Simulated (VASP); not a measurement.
# Electronic density of states of CrSBr, spin by spin

CrSBr in the orthorhombic space group Pmmn; a = 3.523 Å, b = 4.746 Å and c = 8.162 Å. A PBEsol+U calculation with U = 3 eV on Cr d in VASP (8 × 6 × 4 k-points). The cell was relaxed with PBEsol+U. Zero is the top of the valence band. The minority spin is drawn downwards.

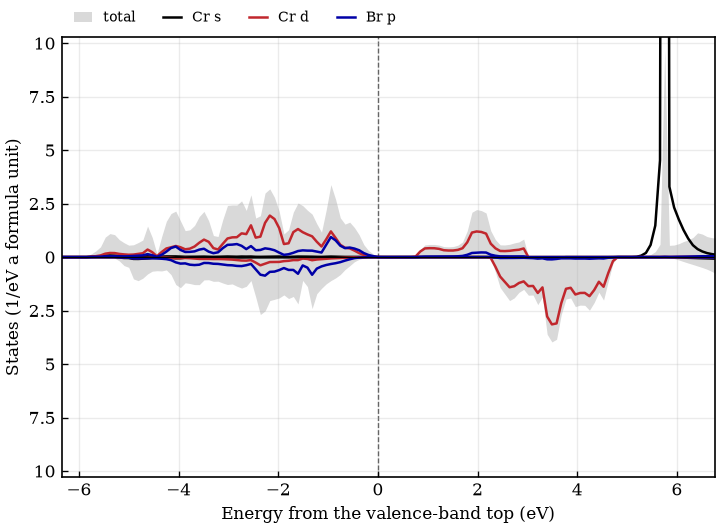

The majority spin holds 3.00 more electrons a formula unit than the minority spin, so the spin moment is 3.00 μB. There is a gap of 0.76 eV between the highest filled and the lowest empty state of either spin. Centres of the Cr d states: −1.3 eV for the majority spin and 2.9 eV for the minority spin, so exchange and U together split them by 4.2 eV. Gaps from PBEsol+U hang on the choice of U and are often still too small. Of the few simple magnetic orders tried, parallel moments have the lowest energy. That alone doesn't make CrSBr a ferromagnet, since spirals and orders with longer periods weren't among them. The curves by orbital count only what lies inside spheres round the atoms.

Measured cost: 33 s on 8 MPI ranks of Intel Xeon 6975P-C (Granite Rapids), shared host (VASP, SCF and DOS, PBEsol+U, spin-polarised, CrSBr, 6 atoms, k-mesh 8×6×4, cutoff 400 eV).
